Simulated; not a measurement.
# NHS (singlet): one geometry, many settings at distance N1–S2 = 1.720 Å

What do other methods and options give for NHS (singlet) at this geometry, and how long do they take?

Computed with an electronic-structure code, Gaussian basis. Level: the settings change from run to run.

23 further runs of the same task are left out: 2 for a known fault of the program, 1 for a mislabelled method, 17 that didn't finish, 3 set aside as unsound or not needed.

## Step 1: The geometry

The geometry derives from a PBE0/def2-TZVP stationary point (not a proven minimum). One bond is set to the value named and the two fragments are kept rigid.

3 atoms, charge 0, spin multiplicity 1.

Atoms are counted from 1 here; the program's logs count them from 0.

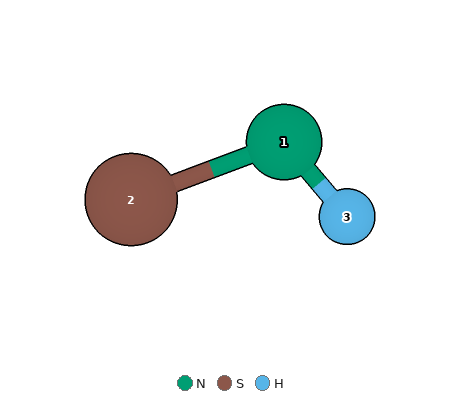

The structure; nitrogen teal, sulfur brown, hydrogen blue; atoms are numbered from 1 in the order of the file.

## Step 2: MP2 on RHF/cc-pVDZ

in.yaml reads:

```yaml
crystal:
  periodic: [false, false, false]
  atoms:
    - {symbol: N, position_ang: [0.000000, -0.139020, 1.155915]}
    - {symbol: S, position_ang: [0.000000, 0.035912, -0.555166]}
    - {symbol: H, position_ang: [0.000000, 0.789429, 1.598155]}
basis:
  gaussian: {orbitals: cc-pVDZ, point_charges: [{charge: 0.50, position_ang: [2.678, -0.417, -0.964]}]}
magnetization: {spin_polarized: false}
correlation: {method: mp2, electrons: outside_noble_gas}
scf: {lower_state_search: off}
output: {forces: true}
```

On the command line:

```sh
$ dft run in.yaml --threads 1 --pin off --events-out ev --progress --plain --max-ram 2393MiB
```

The log of the run:

```text
Functional definition: HF
  name "HF"
  cite "Fock, Z. Phys. 61, 126 (1930) doi:10.1007/BF01340294"
  parent pbe
  exchange = exact_x
  correlation = 0
these checks for a lower state are left out or cut short: starts, cluster_reference, orbital_swaps, neighbouring_geometries, increment
373 factors; integrals over basis functions are off by at most 1.5e-3 eV
mean field evaluation 1: about -12311.5498 eV, gradient 1.2e1 eV
mean field evaluation 2: about -12311.5525 eV, gradient 1.2e1 eV
mean field evaluation 4: about -12312.0614 eV, gradient 2.8e0 eV
mean field evaluation 8: about -12312.1111 eV, gradient 2.7e-1 eV
mean field -12312.11227240 eV, -452.4617805614 hartree, gradient 9.7e-6 eV, S^2 0.000000; 0 other end points of the search recorded, 0 dependent functions left out; unrestricted orbitals would lower it
6 core orbitals not correlated: weight in the atoms' cores, before any rotation towards them, 1.000 or more for the frozen orbitals, at most 0.000 for the correlated occupied ones
reference -12312.11227240 eV, -452.4617805614 hartree; 6, 6 occupied and 25, 25 virtual orbitals, 373 factors
second order -8.49618635 eV of doubles, -0.00000000 eV of singles
the calculation of the forces begins
mean field evaluation 16: about -12312.1123 eV, gradient 9.7e-6 eV
Total energy: -12320.60845876 eV, -452.7740096510 hartree
Atom 0 at     0.000000    -0.139020     1.155915 Å, force     0.337469    -0.835649    -3.309307 eV/Å
Atom 1 at     0.000000     0.035912    -0.555166 Å, force    -0.143229     0.139082     3.628627 eV/Å
Atom 2 at     0.000000     0.789429     1.598155 Å, force    -0.245591     0.796398    -0.329629 eV/Å
Dipole moment:    -0.097305     0.339624     0.016763 e Å
Checks for a lower state left out: starts, cluster_reference, orbital_swaps, neighbouring_geometries, increment
```

Wall time 0.3 s (1 thread of Arm Neoverse V2, shared host).

## Step 3: CISD/cc-pVDZ

in.yaml reads:

```yaml
crystal:
  periodic: [false, false, false]
  atoms:
    - {symbol: N, position_ang: [0.000000, -0.139020, 1.155915]}
    - {symbol: S, position_ang: [0.000000, 0.035912, -0.555166]}
    - {symbol: H, position_ang: [0.000000, 0.789429, 1.598155]}
basis:
  gaussian: {orbitals: cc-pVDZ}
correlation: {active_space: {ras: {orbitals: [6, 0, 25], electrons: 12, max_holes: 2, max_particles: 2}, fixed_orbitals: true}}
scf: {lower_state_search: full}
output: {forces: true}
```

Launched as before.

The log of the run, shortened:

```text
Functional definition: HF
  name "HF"
  cite "Fock, Z. Phys. 61, 126 (1930) doi:10.1007/BF01340294"
  parent pbe
[...]
373 factors; integrals over basis functions are off by at most 1.5e-3 eV
[...]
mean field -12312.06131174 eV, -452.4599077917 hartree, gradient 8.1e-6 eV, S^2 0.000000; 4 other end points of the search recorded, 0 dependent functions left out
reference -12312.06131174 eV, -452.4599077917 hartree; 12, 12 occupied and 25, 25 virtual orbitals, 373 factors
state -12320.25243235 eV, -452.7609259218 hartree
[...]
Total energy: -12320.25243235 eV, -452.7609259218 hartree
Atom 0 at     0.000000    -0.139020     1.155915 Å, force     0.000000    -0.260206    -4.126398 eV/Å
Atom 1 at     0.000000     0.035912    -0.555166 Å, force    -0.000000    -0.147437     4.510313 eV/Å
Atom 2 at     0.000000     0.789429     1.598155 Å, force    -0.000000     0.407642    -0.383914 eV/Å
Dipole moment:     0.000000     0.321173     0.005873 e Å
```

Run time: 1.1 s. Hardware: 1 thread of Arm Neoverse V2, shared host.

From the report: 16,725 determinants.

## Step 4: CASSCF(12,6)/def2-SVP

in.yaml reads:

```yaml
crystal:
  periodic: [false, false, false]
  atoms:
    - {symbol: N, position_ang: [0.000000, -0.139020, 1.155915]}
    - {symbol: S, position_ang: [0.000000, 0.035912, -0.555166]}
    - {symbol: H, position_ang: [0.000000, 0.789429, 1.598155]}
basis:
  gaussian: {orbitals: def2-SVP}
correlation: {active_space: {window: {electrons: 12, orbitals: 6}}}
```

The command is unchanged.

The log of the run:

```text
Functional definition: HF
  name "HF"
  cite "Fock, Z. Phys. 61, 126 (1930) doi:10.1007/BF01340294"
  parent pbe
  exchange = exact_x
  correlation = 0
354 factors; integrals over basis functions are off by at most 1.4e-3 eV
mean field evaluation 1: about -12306.4024 eV, gradient 1.5e1 eV
mean field evaluation 2: about -12306.4047 eV, gradient 1.6e1 eV
mean field evaluation 4: about -12307.0630 eV, gradient 3.2e0 eV
mean field evaluation 8: about -12307.1195 eV, gradient 2.6e-1 eV
mean field evaluation 16: about -12304.5202 eV, gradient 7.7e-3 eV
mean field evaluation 32: about -12304.5202 eV, gradient 7.7e-3 eV
mean field -12307.12072092 eV, -452.2783444278 hartree, gradient 3.4e-6 eV, S^2 0.000000; 4 other end points of the search recorded, 0 dependent functions left out
reference -12307.12072092 eV, -452.2783444278 hartree; 12, 12 occupied and 25, 25 virtual orbitals, 354 factors
state -12307.12072092 eV, -452.2783444278 hartree
Total energy: -12307.12072092 eV, -452.2783444278 hartree
```

Wall time 1.5 s (1 thread of Arm Neoverse V2, shared host).

From the report: 1 determinant; active occupations 2.00, 2.00, 2.00, 2.00, 2.00, 2.00. With so small a space the active step adds no correlation: the energy is the mean field's.

## Step 5: CCSD/cc-pVTZ-DK

Edit in.yaml of step 4 so:

```diff
@@ -7,3 +7,7 @@
 basis:
-  gaussian: {orbitals: def2-SVP}
-correlation: {active_space: {window: {electrons: 12, orbitals: 6}}}
+  gaussian: {orbitals: cc-pVTZ-DK}
+magnetization: {spin_polarized: false}
+hamiltonian: {xc: {name: B3LYP}}
+correlation: {method: ccsd, electrons: valence}
+accuracy: high
+scf: {lower_state_search: full}
```

Launched as before.

The log of the run, shortened:

```text
Functional definition: B3LYP
  name "B3LYP"
  cite "Stephens, Devlin, Chabalowski & Frisch, J. Phys. Chem. 98, 11623 (1994) doi:10.1021/j100096a001"
  cite "Becke, Phys. Rev. A 38, 3098 (1988) doi:10.1103/PhysRevA.38.3098"
  cite "Lee, Yang & Parr, Phys. Rev. B 37, 785 (1988) doi:10.1103/PhysRevB.37.785"
  cite "Vosko, Wilk & Nusair, Can. J. Phys. 58, 1200 (1980) doi:10.1139/p80-159"
[...]
1224 factors; integrals over basis functions are off by at most 4.0e-9 eV
[...]
mean field -12371.18928781 eV, -454.6328208336 hartree, gradient 1.7e-8 eV, S^2 0.000000; 0 other end points of the search recorded, 0 dependent functions left out; unrestricted orbitals would lower it
[...]
unrestricted determinant -12344.13788849 eV, -453.6387002447 hartree, S^2 0.9335
6 core orbitals not correlated: weight in the atoms' cores, before any rotation towards them, 1.000 or more for the frozen orbitals, at most 0.000 for the correlated occupied ones
reference -12342.66441485 eV, -453.5845510872 hartree; 6, 6 occupied and 66, 66 virtual orbitals, 1224 factors
second order -11.38772451 eV of doubles, -0.35313726 eV of singles
cycle   1  -10.75044682 eV  change    9.7e-1 eV  update   1.3e-1
[...]
cycle  28  -11.46944582 eV  change   -1.1e-9 eV  update  5.3e-10
Total energy: -12354.13386067 eV, -454.0060454469 hartree
Relativity: scalar
```

Run time: 6 s. Hardware: 1 thread of Arm Neoverse V2, shared host; peak memory 0.3 GiB.

From the report: correlation -11.4694 eV; T1 0.009; largest double amplitude 0.19. The orbitals are Kohn-Sham ones, so correlation energy and T1 don't compare with those on Hartree-Fock orbitals.

## Step 6: BCCD(T) on RHF/pcseg-2

in.yaml reads:

```yaml
crystal:
  periodic: [false, false, false]
  atoms:
    - {symbol: N, position_ang: [0.000000, -0.139020, 1.155915]}
    - {symbol: S, position_ang: [0.000000, 0.035912, -0.555166]}
    - {symbol: H, position_ang: [0.000000, 0.789429, 1.598155]}
basis:
  gaussian: {orbitals: pcseg-2}
magnetization: {spin_polarized: false}
correlation: {method: bccd_t, electrons: outside_noble_gas}
output: {forces: true}
```

Same command.

The log of the run, shortened:

```text
Functional definition: HF
  name "HF"
  cite "Fock, Z. Phys. 61, 126 (1930) doi:10.1007/BF01340294"
  parent pbe
[...]
485 factors; integrals over basis functions are off by at most 7.5e-4 eV
[...]
mean field -12312.77084327 eV, -452.4859825942 hartree, gradient 2.3e-6 eV, S^2 0.000000; 4 other end points of the search recorded, 0 dependent functions left out; unrestricted orbitals would lower it
determinant -12312.77084327 eV, -452.4859825942 hartree, with singles and doubles -12323.65423607 eV, -452.8859399028 hartree
determinant -12310.21305923 eV, -452.3919857648 hartree, with singles and doubles -12321.09062116 eV, -452.7917287923 hartree
6 core orbitals not correlated: weight in the atoms' cores, before any rotation towards them, 1.000 or more for the frozen orbitals, at most 0.000 for the correlated occupied ones
reference -12312.77084327 eV, -452.4859825942 hartree; 6, 6 occupied and 66, 66 virtual orbitals, 485 factors
second order -10.40251959 eV of doubles, -0.00000000 eV of singles
cycle   1  -10.74492887 eV  change   -5.3e-1 eV  update   2.3e-2
[...]
cycle  12  -10.78455698 eV  change    1.9e-7 eV  update   7.7e-7
perturbative correction -0.68044710 eV, -0.0250059696 hartree
[...]
Total energy: -12324.23584734 eV, -452.9073137226 hartree
Atom 0 at     0.000000    -0.139020     1.155915 Å, force     0.000000    -0.072620    -3.341164 eV/Å
Atom 1 at     0.000000     0.035912    -0.555166 Å, force    -0.000000    -0.091649     3.812301 eV/Å
Atom 2 at     0.000000     0.789429     1.598155 Å, force    -0.000000     0.164269    -0.471137 eV/Å
Dipole moment:     0.000000     0.319837    -0.010551 e Å
```

Run time: 8.5 s. Hardware: 1 thread of Arm Neoverse V2, shared host; peak memory 0.3 GiB.

From the report: correlation -11.4650 eV; largest double amplitude 0.19.

## Step 7: BCCD(T) on UHF/cc-pVDZ

Edit in.yaml of step 6 so:

```diff
@@ -7,5 +7,4 @@
 basis:
-  gaussian: {orbitals: pcseg-2}
-magnetization: {spin_polarized: false}
+  gaussian: {orbitals: cc-pVDZ}
+magnetization: {spin_polarized: true, initial_magnetization: 0}
 correlation: {method: bccd_t, electrons: outside_noble_gas}
-output: {forces: true}
```

Launched as before.

The log of the run, shortened:

```text
Functional definition: HF
  name "HF"
  cite "Fock, Z. Phys. 61, 126 (1930) doi:10.1007/BF01340294"
  parent pbe
[...]
373 factors; integrals over basis functions are off by at most 1.5e-3 eV
[...]
mean field -12312.99625472 eV, -452.4942663122 hartree, gradient 1.9e-6 eV, S^2 0.883537; 21 other end points of the search recorded, 0 dependent functions left out
determinant -12312.99625472 eV, -452.4942663122 hartree, with singles and doubles -12320.93508258 eV, -452.7860128552 hartree
determinant -12312.97138737 eV, -452.4933524541 hartree, with singles and doubles -12321.06200469 eV, -452.7906771565 hartree
determinant -12312.96415397 eV, -452.4930866315 hartree, with singles and doubles -12320.67250199 eV, -452.7763631965 hartree
determinant -12312.35756247 eV, -452.4707948050 hartree, with singles and doubles -12321.02006555 eV, -452.7891359217 hartree
[...]
determinant -12312.96415397 eV, -452.4930866315 hartree, with singles and doubles -12320.67927681 eV, -452.7766121664 hartree
determinant -12312.35756247 eV, -452.4707948050 hartree, with singles and doubles -12321.11060981 eV, -452.7924633619 hartree
determinant -12312.06131174 eV, -452.4599077917 hartree, with singles and doubles -12321.13345321 eV, -452.7933028413 hartree
6 core orbitals not correlated: weight in the atoms' cores, before any rotation towards them, 1.000 or more for the frozen orbitals, at most 0.000 for the correlated occupied ones
reference -12312.06131174 eV, -452.4599077917 hartree; 6, 6 occupied and 25, 25 virtual orbitals, 373 factors
second order -8.60867790 eV of doubles, -0.00000000 eV of singles
cycle   1  -9.02427466 eV  change    4.8e-2 eV  update   2.1e-2
[...]
cycle   8  -9.04167699 eV  change   -7.4e-6 eV  update   4.7e-6
perturbative correction -0.46714220 eV, -0.0171671592 hartree
Total energy: -12321.57013094 eV, -452.8093504517 hartree
```

Wall time 8.5 s (1 thread of Arm Neoverse V2, shared host).

From the report: ⟨S²⟩ of the determinant 0.000 (pure singlet: 0.00); correlation -9.5088 eV; largest double amplitude 0.22.

## Step 8: All runs side by side

```tsv
level	correlated	functions	energy (eV)	time
MP2 on RHF/cc-pVDZ (beside a point charge)	outside noble gas	37	-12320.6085	0.3 s
CISD/cc-pVDZ	outside noble gas	37	-12320.2524	1.1 s
CASSCF(12,6)/def2-SVP		37	-12307.1207	1.5 s
CCSD/cc-pVTZ-DK (on B3LYP orbitals)	valence	78	-12354.1339	6 s
BCCD(T) on RHF/pcseg-2	outside noble gas	78	-12324.2358	8.5 s
BCCD(T) on UHF/cc-pVDZ	outside noble gas	37	-12321.5701	8.5 s
```

## Step 9: What came out

| quantity | value |
| --- | --- |
| runs | 6 |
| quickest | MP2 on RHF/cc-pVDZ (beside a point charge), 0.3 s |
| slowest | BCCD(T) on RHF/pcseg-2, 8.5 s |

**Reading.** Total energies in different bases, with other cores or another treatment of relativity can't be set against each other. BCCD(T) on RHF/pcseg-2 took 28 times as long as MP2 on RHF/cc-pVDZ (beside a point charge); the jobs differ in more than the method.
